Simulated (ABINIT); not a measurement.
# BN: electron bands

BN (space group P6̄m2, No. 187), a = 2.510 Å and c = 6.690 Å. The bands below were computed with PBEsol in ABINIT (a plane-wave cutoff of 980 eV). Dots are the computed points. Zero is the top of the valence band.

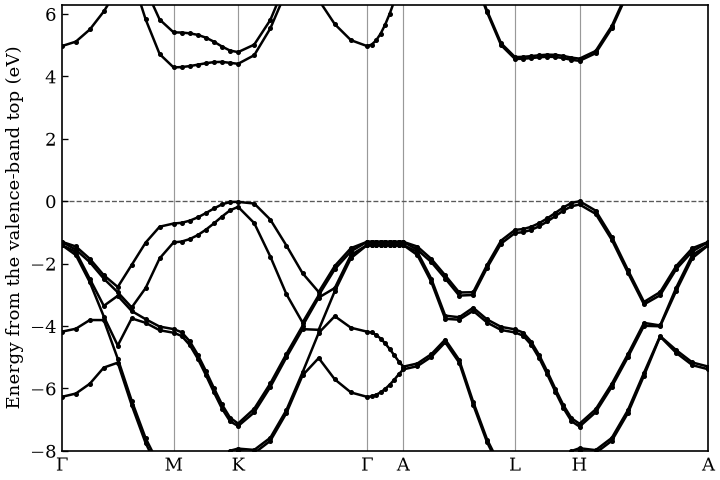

On the lines shown, the highest filled state is at H, the lowest empty one at M. That makes an indirect gap of 4.29 eV. Vertical transitions start at 4.43 eV, at K. PBEsol as a rule gives too small a gap, so the measured one is probably larger.

Measured cost of this study's runs, whether or not they are used above (ABINIT, PBEsol, BN, 4 atoms, cutoff 36 Ha), all on 4 MPI ranks of Arm Neoverse V2, shared host:

| run | k-mesh | wall time |
| --- | --- | --- |
| SCF | 9×9×4 | 12 s |
| bands | – | 16 s |

Each time is that of one step. Some steps read the files of earlier runs, which need not all be listed here.
